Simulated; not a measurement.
# Bands by layer and vacuum level of bilayer CuF2, part 3 of 4

Aim: the bands that angle-resolved photoemission would see on bilayer CuF2, and the vacuum level.

DFT, PBEsol+U, plane-wave PAW, default files, scalar-relativistic.

So far, gap on the k-mesh (eV): step 3 (relaxing the atoms) 0.753.

**4. Bands by layer**

This is the main run. States are solved along the surface zone's path and weighed by where they lie along the normal, since photoemission sees the top layers.

File input.yaml:

```yaml
crystal:
  lattice:
    - [3.747011, 0.0, 0.0]
    - [0.0, 3.747011, 0.0]
    - [0.0, 0.0, 18.607305]
  atoms:
    - { symbol: Cu, position: [0.0, 0.0, 0.591799737], spin: 0.6 }
    - { symbol: F, position: [0.0, 0.5, 0.5921986972] }
    - { symbol: F, position: [0.5, 0.0, 0.5921986972] }
    - { symbol: Cu, position: [0.0, 0.0, 0.4081998417], spin: -0.6 }
    - { symbol: F, position: [0.0, 0.5, 0.4078015134] }
    - { symbol: F, position: [0.5, 0.0, 0.4078015134] }
magnetization:
  spin_polarized: true
kpoints:
  mp_grid: { grid: [10, 10, 1] }
scf:
  occupations: { method: fermi_dirac, width: 0.05 }
  n_extra_bands: 8
hamiltonian:
  xc: pbesol
  pseudopotentials: { kind: paw }
  hubbard: [{ species: Cu, l: d, u_eff: 6 }]
output:
  forces: true
  write_potential: true
  volumetric_format: []
  efg: { contact_densities: true }
  dos:
    projected: true
    de: 0.05
    e_range: [-30, 12]
    method: { smearing: { sigma: 0.15, scheme: gaussian } }
  eigenstates:
    kpoints:
      - [0.5, 0.5, 0.0]
      - [0.475, 0.475, 0.0]
      - [0.45, 0.45, 0.0]
      - [0.425, 0.425, 0.0]
      - [0.4, 0.4, 0.0]
      - [0.375, 0.375, 0.0]
      # [... 40 more points ...]
      - [0.5, 0.42857143, 0.0]
      - [0.5, 0.46428571, 0.0]
    e_range: [-8.0, 4.0]
    unfold:
      supercell_matrix: [[1, 0, 0], [0, 1, 0], [0, 0, 1]]
      layers:
        axis: 3
        edges: [0.188098, 0.451534, 0.548466, 0.549004, 0.811902]
```

The run is started by

```sh
dft run input.yaml --threads 4 --pin off --max-ram 8192MiB --backend cpu --events-out ev --progress --plain --runs-dir out
```

Numbers of over 12 decimals in the logs are rounded to 6 here.

What it wrote:

```text
[...]
Crystal: 6 atoms, lattice volume = 261.248 Å³
Basis set: ecut = 420 eV, 5087 PW (Γ), exchange–correlation on 54×54×250 points (8 copies of the dense FFT grid, shifted against one another)
Bands: 41, of which v1, the nominal top of the filled ones, is band 33 counted from 1 (32 counted from 0)
Symmetry: 8 space group operations
[...]
k-points: 21 of 100
[...]
Starting moments: Σ|m| = 1.2 μB on 2 of 6 sites
[...]
SCF iter   1: F=—  HF=-16377.491825 eV  |F-HF|=—  |Δ(HF+E_count)|=         —  Δρ=4.87e-2 (↑4.87e-2 ↓4.87e-2)  dr2=1.99e1  dr2_m=1.55e-1  M=0.000 μB ∫|m|=0.995 μB  β_m=0.30  ethr=3.10e-3  ⟨swp⟩=6.3  Hψ=6901  notcnv=0  defer=5
[...]
SCF iter  20: F=-16374.021330 eV  HF=-16374.021330 eV  |F-HF|=1.73e-9  |Δ(HF+E_count)|=   3.66e-8  Δρ=2.31e-6 (↑2.31e-6 ↓1.96e-6)  dr2=6.45e-9  dr2_m=1.02e-8  M=-0.000 μB ∫|m|=2.079 μB  ethr=1.52e-10  ⟨swp⟩=16.0  Hψ=12790  notcnv=0
SCF 1 converged in 20 iterations: F = -16374.021330 eV  dr2 = 6.45e-9
[...]
Symmetry: 4 space group operations
k-points: 27 of 100
[...]
SCF iter   1: F=—  HF=-16374.021330 eV  |F-HF|=—  |Δ(HF+E_count)|=         —  Δρ=2.31e-6 (↑2.31e-6 ↓1.96e-6)  dr2=6.45e-9  dr2_m=1.02e-8  M=-0.000 μB ∫|m|=2.079 μB  ethr=9.77e-12  ⟨swp⟩=1.0  Hψ=9518  notcnv=0
[...]
an SCF along what the orbitals of the run's state read of its open shells (or to have them read: on a GPU, or by another smearing), with 4 of the crystal's symmetry operations given up (27 k-points in place of 21), reached no lower state that the run goes on to. This is no proof of a minimum
[...]
SCF converged after 20 iterations
Magnetization: -0.0000 μB (33.0000 up, 33.0000 down)
Absolute magnetization: 2.0466 μB (∫|ρ↑−ρ↓|, with the PAW one-centre terms)
[...]
Per-site moments (μB) at R_I (Å): [(0.791668, 0.772827), (0.087131, 0.772827), (0.087131, 0.772827), (-0.791668, 0.772827), (-0.087130, 0.772827), (-0.087130, 0.772827)]
Free energy (F): -16374.021330 eV
[...]
Internal energy: -16374.021318 eV  (E = F + TS)
E sigma→0 (E₀):  -16374.021324 eV
Entropy (-TS):   -0.000012 eV (-0.002 meV/atom)
Fermi energy:    -3.305263 eV
[...]
--- Forces (eV/Å), atoms counted from 1 ---
  atom   1  Cu     0.00000000     0.00000000     0.00853089
  atom   2  F     -0.00000000     0.00000000     0.02294000
  atom   3  F      0.00000000     0.00000000     0.02294000
  atom   4  Cu     0.00000000     0.00000000    -0.00850447
  atom   5  F      0.00000000     0.00000000    -0.02295287
  atom   6  F      0.00000000     0.00000000    -0.02295287
  max |Σ_I F_I| component: 6.74e-7 eV/Å
--- PAW observables at the nuclei: V_zz in 10²¹ V/m², potentials from the cell's mean, atoms counted from 1 ---
  atom   1  Cu V_zz =   -16.155984   η = 0.0000   by run symmetry: allowed
            electrostatic potential = -3741.534986 V   contact ρ = 147240.207499 e/Å³   contact ρ_s (e/Å³): all electrons -0.420316, valence +2.225438
  atom   2  F  V_zz =   +17.921029   η = 0.2629   by run symmetry: allowed
[...]
atom   3  F  V_zz =   +17.921029   η = 0.2629   by run symmetry: allowed
[...]
atom   4  Cu V_zz =   -16.156107   η = 0.0000   by run symmetry: allowed
[...]
atom   5  F  V_zz =   +17.921034   η = 0.2628   by run symmetry: allowed
[...]
atom   6  F  V_zz =   +17.921034   η = 0.2628   by run symmetry: allowed
[...]
--- Band table (eV; the first three rows and the last of 42) ---
  k-point 0 ↑: bands = [... 29 lower, -5.3959, -5.3959, -5.2624, -5.2624, -2.9259, 0.0831, 1.3498, 2.6087, ... 4 higher]
  k-point 1 ↑: bands = [... 29 lower, -5.4402, -5.3715, -5.3606, -5.2350, -2.7901, 0.2771, 1.5090, 2.6790, ... 4 higher]
  k-point 2 ↑: bands = [... 29 lower, -5.5327, -5.3574, -5.3070, -5.1628, -2.5170, 0.8147, 1.9525, 2.8742, ... 4 higher]
  k-point 20 ↓: bands = [... 29 lower, -5.0069, -4.6617, -4.5565, -3.6794, -0.2331, 2.9597, 4.9249, 5.2465, ... 4 higher]
Occupation matrices written to <dir>
```

The job ended after 41 s (4 threads of Arm Neoverse V2, shared host; peak memory 1.2 GiB).

Numbers from this step:

```
free energy                                    : -16374.0213 eV
Fermi energy                                   : -3.305 eV
site moments                                   : 0.7917, 0.08713, 0.08713, -0.7917, -0.08713, -0.08713 μB
zero of energy                                 : valence-band maximum
share of occupied states in no projected shell : 0.0058 of the occupied states in the window
ionisation potential, upper face               : 6.790 eV
ionisation potential, lower face               : 6.790 eV
```

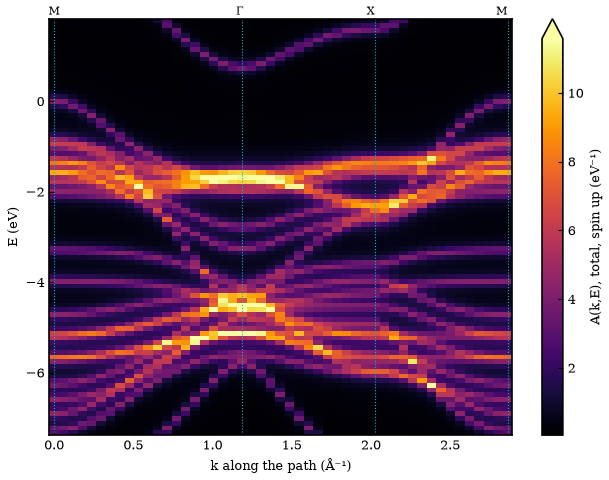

A(k,E), total, spin up over k along the path and E. Zero: valence-band maximum.

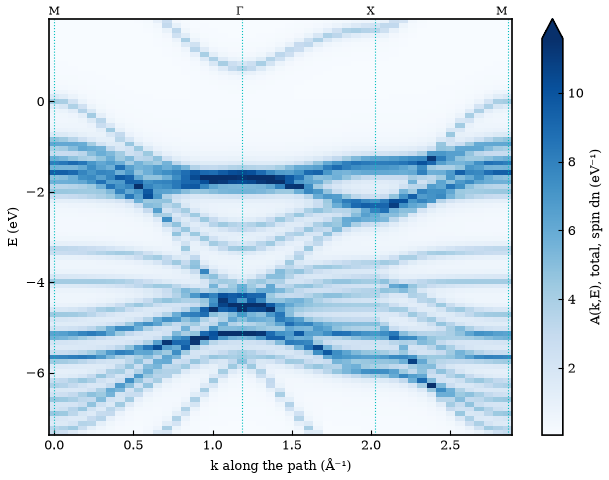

A(k,E), total, spin dn over k along the path and E. Zero: valence-band maximum.

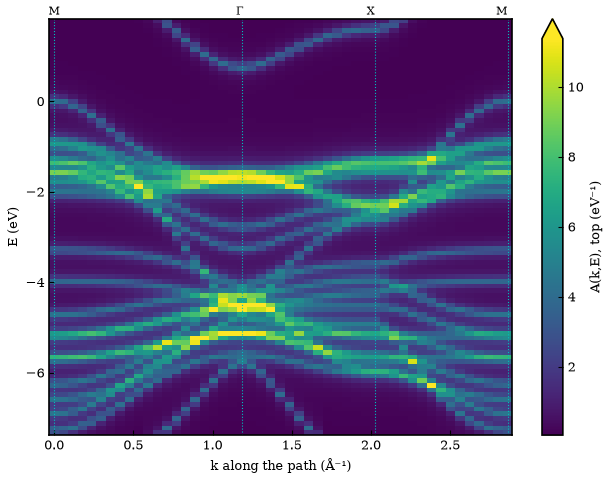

A(k,E), top over k along the path and E. Zero: valence-band maximum.

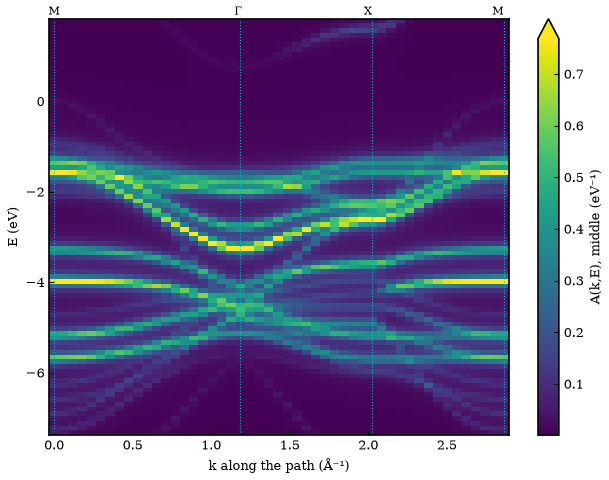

A(k,E), middle over k along the path and E. Zero: valence-band maximum.

Peaks of A(k,E) at the labelled points: for each region the eleven nearest the zero at most, each over 6 % of that point's highest, and the highest may be left out; weight and spread sum the levels within three half widths or 0.3 eV, so near peaks share levels. Peaks of the spectral function, the first 40 of 93 rows:

```csv
point,weight on,E (eV),A (1/eV),weight near the peak,rms spread of levels (eV)
M,total,-4.71,8.705,2,0
M,total,-3.97,8.324,2,0
M,total,-3.29,8.269,2,0
M,total,-2.03,9.61,4,0.117
M,total,-1.79,11.37,8,0.187
M,total,-1.57,18.97,10,0.174
M,total,-1.33,18.52,8,0.121
M,total,-0.97,12.44,4,0.053
M,total,-0.91,12.2,4,0.053
M,total,-0.01,8.188,2,0
M,top,-4.71,4.308,0.993,0
M,top,-3.97,3.766,0.902,0
M,top,-3.29,3.86,0.933,0
M,top,-2.03,4.736,1.977,0.117
M,top,-1.79,5.583,3.886,0.187
M,top,-1.57,9.083,4.824,0.175
M,top,-1.33,8.93,3.835,0.121
M,top,-0.97,6.158,1.986,0.053
M,top,-0.91,6.043,1.986,0.053
M,top,-0.01,4.078,0.997,0
M,middle,-6.59,0.106,0.022,0
M,middle,-6.25,0.115,0.023,0
M,middle,-5.67,0.613,0.151,0
M,middle,-5.19,0.594,0.146,0
M,middle,-4.71,0.085,0.013,0
M,middle,-3.97,0.772,0.191,0
M,middle,-3.29,0.532,0.13,0
M,middle,-2.01,0.133,0.043,0.116
M,middle,-1.57,0.775,0.338,0.14
M,middle,-1.33,0.637,0.317,0.12
M,middle,-0.99,0.115,0.026,0.053
Γ,total,-4.75,14.05,10,0.089
Γ,total,-4.55,31.33,14,0.16
Γ,total,-4.29,20.08,14,0.18
Γ,total,-4.09,11.52,6,0.096
Γ,total,-3.25,8.688,2,0
Γ,total,-2.77,8.621,2,0
Γ,total,-1.97,11.29,8,0.11
Γ,total,-1.73,24.86,12,0.137
Γ,total,-1.61,21.85,10,0.083
```

The DOS has structure finer than the step of the table below, so its rows give means over 2 eV, whole bins alone (the curve runs from -23.7 to 8.80 eV). Peaks (eV: height): total -21.3: 12.9, -5.2: 12.2, -4.1: 7.49, -1.6: 15.0; F 2p -4.2: 4.68, -1.6: 13.5; Cu 3d -5.2: 10.5, -4.0: 2.75, -3.4: 2.72; Cu 4s 5.3: 0.881, 5.7: 0.848, 6.3: 1.13, 7.6: 0.681; Cu 4p* 6.6: 2.09, 7.3: 2.33, 8.0: 1.82.

* holds the states left over by the projection beside any projected weight of its own. Table of DOS by E, zero at the valence-band maximum; means over each step; values in states/eV/cell:

```csv
E (eV),total,F 2p,Cu 3d,Cu 4s,Cu 4p*,F 2s
-22,3.42,0.00373,0.0751,0.149,0.00118,3.18
-20,0.583,7.9e-4,0.0144,0.00101,2.0e-4,0.565
-18,0,0,0,0,0,0
-16,0,0,0,0,0,0
-14,0,0,0,0,0,0
-12,0,0,0,0,0,0
-10,0,0,0,0,0,0
-8,0.909,0.282,0.592,0.0190,0.00420,0.0120
-6,6.55,1.48,4.95,0.0580,0.0267,0.0333
-4,4.86,1.97,2.68,0.149,0.0447,0.0115
-2,8.33,7.40,0.794,0.0407,0.0740,0.0208
0,0.415,0.298,0.109,7.0e-4,0.00311,0.00396
2,0.839,0.148,0.634,0.0185,0.0114,0.0266
4,0.332,0.0482,0.0673,0.172,0.0146,0.0294
6,1.68,0.123,0.0158,0.709,0.767,0.0652
```

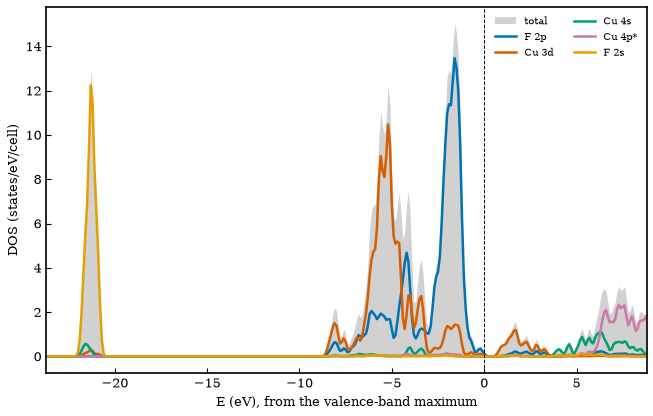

DOS, plotted against E.

Simulated valence spectra by photon energy, shown to 13 eV, since a deeper line would dwarf them at some energies; the 100 % can be that line's tail at the edge; this run's widths, added to any smearing of the DOS itself: Gaussian 0.3 eV, Lorentzian 0.1 eV. The intensity by binding energy, zero at the valence-band maximum; values in % of the maximum within 13 eV:

```csv
binding energy (eV),21.2 eV,100 eV,1486.7 eV,2150 eV,8047.8 eV
0,2.21,2.17,1.20,1.21,1.41
2,84.5,72.0,31.6,32.5,44.8
4,30.2,40.4,31.3,32.3,51.4
6,30.1,60.2,56.9,57.4,64.5
8,7.61,14.8,13.9,14.2,17.5
10,0.139,0.240,0.227,0.238,0.369
12,-,0.109,0.116,0.130,0.282
```

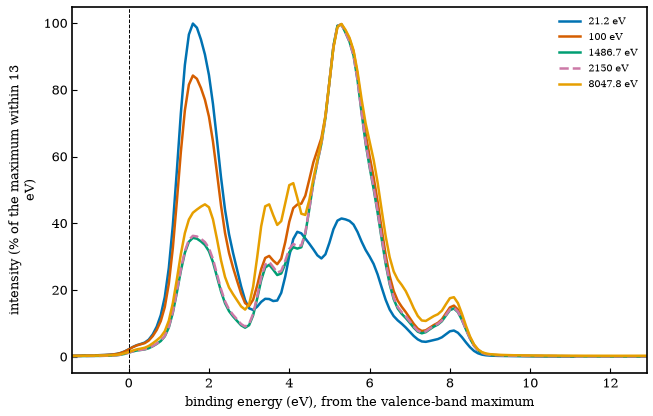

Intensity, plotted against binding energy.

Maxima picked by a test of local sharpness, so broad peaks and shoulders can be missing; peaks within 0.45 eV of a curve's cut are left out. Valence peaks, by row:

```csv
photon energy (eV),binding energy (eV),height (% of the maximum within 13 eV),main shell,its share (%)
21.2,8.076,7.908,F 2p,52.15
21.2,5.276,41.44,Cu 3d,66.54
21.2,4.226,37.59,F 2p,81.05
21.2,3.426,17.47,F 2p,60.78
21.2,1.626,100,F 2p,95.82
100,21.28,38.56,F 2s,93.89
100,8.076,15.4,Cu 3d,79.74
100,5.276,100,Cu 3d,89.61
100,3.476,30.39,Cu 3d,74.25
100,1.626,84.4,F 2p,83.91
1487,21.28,184.2,F 2s,98.13
1487,8.076,14.53,Cu 3d,90.75
1487,5.276,100,Cu 3d,96.22
1487,4.126,32.89,Cu 3d,77.47
1487,3.476,27.71,Cu 3d,87.43
1487,1.626,35.7,F 2p,57.89
2150,21.28,265.1,F 2s,98.37
2150,8.076,14.74,Cu 3d,89.05
2150,5.276,100,Cu 3d,95.79
2150,4.126,33.81,Cu 3d,75.03
2150,3.476,28.59,Cu 3d,84.36
2150,1.626,36.32,F 2p,57.99
8048,21.28,1147,F 2s,98.03
8048,8.076,18.03,Cu 3d,68.93
8048,5.276,100,Cu 3d,90.68
8048,4.076,52.63,Cu 3d,46.04
8048,3.476,46.15,Cu 3d,49.48
8048,1.926,45.73,F 2p,48.45
```

From the valence-band maximum. The planar mean, electrostatic potential by z:

```csv
z (Å),"planar mean, electrostatic potential (eV)"
0,6.79
1,6.79
2,6.79
3,6.79
4,6.79
5,6.78
6,6.65
7,0.388
8,-4.75
9,6.54
10,5.72
11,-10.9
12,5.55
13,6.75
14,6.79
15,6.79
16,6.79
17,6.79
18,6.79
```

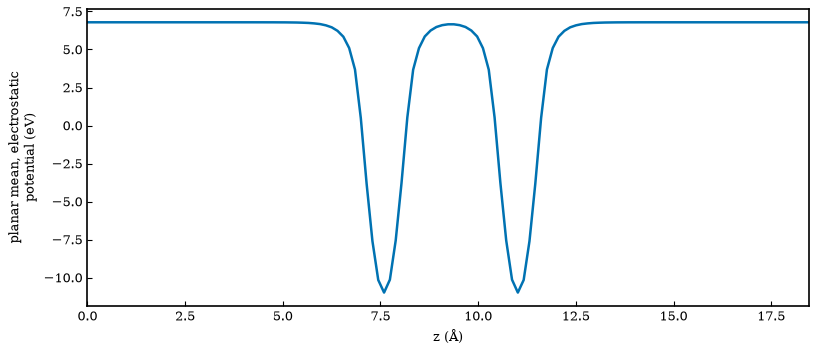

Planar mean, electrostatic potential, plotted against z.

The intensity has structure finer than the step of the table below, so its rows give means over 2.5 eV, whole bins alone (the curve runs from -23.7 to 1.40 eV). Peaks (eV: height): Cu L-alpha -5.30: 99.9; F K -1.70: 99.9; F K, E along x -4.20: 40.4, -1.70: 80.9; F K, E along y -4.20: 40.4, -1.70: 80.9; F K, E along z -1.70: 138.

Shapes are the site's partial DOS without matrix elements, which overweights lines from ligand s bands. Intensity against emission energy less the core level's binding energy, zero at the valence-band maximum; means over each step; values in % of the unpolarised maximum:

```csv
emission energy less the core level's binding energy (eV),Cu L-alpha,F K,"F K, E along x","F K, E along y","F K, E along z"
-20.0,0.653,0.0489,0.0593,0.0593,0.0281
-17.5,0.207,0.0412,0.0428,0.0428,0.0378
-15.0,0.305,0.0617,0.0652,0.0652,0.0549
-12.5,0.578,0.106,0.116,0.116,0.0875
-10.0,2.19,0.361,0.459,0.459,0.165
-7.5,20.7,6.26,9.02,9.02,0.747
-5.0,72.9,21.4,26.8,26.8,10.8
-2.5,19.2,55.5,45.1,45.1,76.2
0.0,3.86,13.9,14.2,14.2,13.3
```

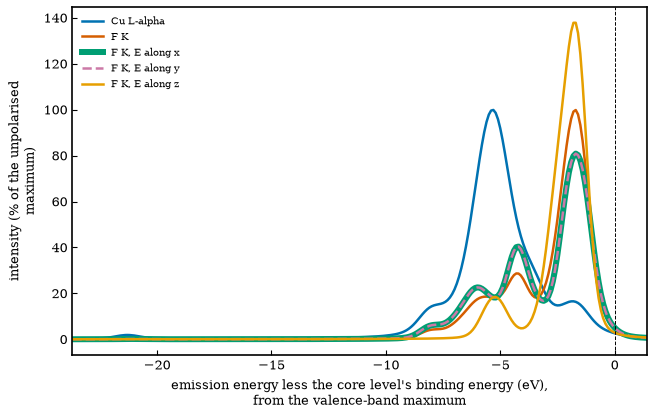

Intensity against emission energy less the core level's binding energy.

Window up to 8.8 eV. Shell moments, by row:

```csv
element,shell,occupied states an atom,centre of occupied part (eV),rms width of occupied part (eV),centre up to the window's top (eV),rms width up to the window's top (eV)
Cu,4s,0.4173,-10.49,8.355,2.21,8.342
Cu,4p*,0.1533,-3.577,2.392,6.772,2.796
Cu,3d,9.166,-5.173,2.16,-4.606,2.857
F,2s,1.913,-20.94,2.368,-19.99,5.41
F,2p,5.714,-2.866,1.788,-2.612,2.26
```

Shapes are the site's partial DOS without matrix elements, which overweights lines from ligand s bands. Emission peaks, by row:

```csv
line,energy (eV),height (%)
Cu L-alpha,-5.326,100
Cu L-alpha,-1.826,16.56
F K,-4.276,28.76
F K,-1.726,100
"F K, E along x",-5.976,22.63
"F K, E along x",-4.226,40.49
"F K, E along x",-1.676,80.9
"F K, E along y",-5.976,22.63
"F K, E along y",-4.226,40.49
"F K, E along y",-1.676,80.9
"F K, E along z",-5.226,18.5
"F K, E along z",-1.726,138.4
```

Recipe: projected DOS times atomic cross section and asymmetry factor (unpolarised light, 54.7° from the beam), occupied states only, Fermi edge at 20 K, a Lorentzian width of 0.1 eV growing by 0 eV per eV of binding energy, and a resolution of 0.3 eV. Each atom is damped by exp[−depth/(λ cos θ)], θ = 30° from the normal, λ from the universal curve. Curves are cut 10 eV under the photon energy, above any shell that the free atom's threshold puts out of reach, or at the lower edge of the window: 11.2 eV at 21.2 eV, 23.7 eV at 100 eV, 23.7 eV at 1486.7 eV, 23.7 eV at 2150 eV and 23.7 eV at 8047.8 eV. A star in tables and legends marks shells that hold the states left over by the projection (0.6 % of the filled ones), a stand-in for orbitals that the files don't project on. Matrix elements of the solid and inelastic losses aren't modelled, nor non-dipole terms, which matter above 3 keV.

How the area divides among the shells (%):

```csv
shell,21.2 eV,100 eV,1486.7 eV,2150 eV,8047.8 eV
Cu 4s,0.0,0.1,0.8,1.3,5.1
Cu 3d,23.8,53.1,51.2,43.4,15.4
F 2s,0.0,8.5,37.9,46.5,75.4
F 2p,76.2,38.4,10.0,8.7,3.9
```

Cross sections used, in Mb an electron:

```csv
shell,21.2 eV,100 eV,1486.7 eV,2150 eV,8047.8 eV
Cu 4s,0.027,0.018,2.8e-4,1.4e-4,7.6e-6
Cu 3d,0.80,0.72,8.0e-4,2.1e-4,1.0e-6
F 2s,-,0.28,0.0014,5.4e-4,1.2e-5
F 2p,2.0,0.42,1.3e-4,3.4e-5,2.1e-7
```

Regions along c: top from 10.2 to 15.1 Å, middle from 8.4 to 10.2 Å. The middle region lies between layers and holds no atom.

States with weight above 0.08 nearest the zero at M of the zone, within the window kept, -7.6 to 1.8 eV (levels that the program groups as degenerate share a row):

```csv
E (eV),"weight, total","weight, top","weight, middle",spin
-1.57,2.00,0.13,0.09,down
-1.57,2.00,1.78,0.09,up
-1.33,2.00,0.13,0.07,up
-1.33,2.00,1.79,0.07,down
-0.98,1.00,0.00,0.01,down
-0.98,1.00,0.99,0.01,up
-0.88,1.00,0.00,0.01,up
-0.88,1.00,0.99,0.01,down
0.00,1.00,0.00,0.00,down
0.00,1.00,1.00,0.00,up
```

States with weight above 0.08 nearest the zero at Γ of the zone, within the window kept, -7.6 to 1.8 eV (levels that the program groups as degenerate share a row):

```csv
E (eV),"weight, total","weight, top","weight, middle",spin
-1.99,1.00,0.24,0.06,down
-1.99,1.00,0.70,0.06,up
-1.80,1.00,0.24,0.04,up
-1.80,1.00,0.71,0.04,down
-1.72,2.00,0.01,0.02,down
-1.72,2.00,1.97,0.02,up
-1.58,2.00,0.01,0.02,up
-1.58,2.00,1.97,0.02,down
0.75,1.00,0.00,0.00,up
0.75,1.00,1.00,0.00,down
```

The largest force component on a free atom is 0.023 eV/Å, so the atoms are at rest for these settings too.

(Part 3 of 4 ends here.)

[Logs are printed without paths, hosts, clocks, repeated set-up lines and the standing remarks that a program may print on its own settings, such as how far it seeks lower states.]

[Hosts, paths, dates, database ids (printed as entryN), source tags and the programs' standing remarks are cut or masked in the printed files.]

[Maps of the electrostatic potential energy from the program leave out the sawtooth potential of an applied field or a dipole correction, so their vacuum need not be flat; work functions include it.]
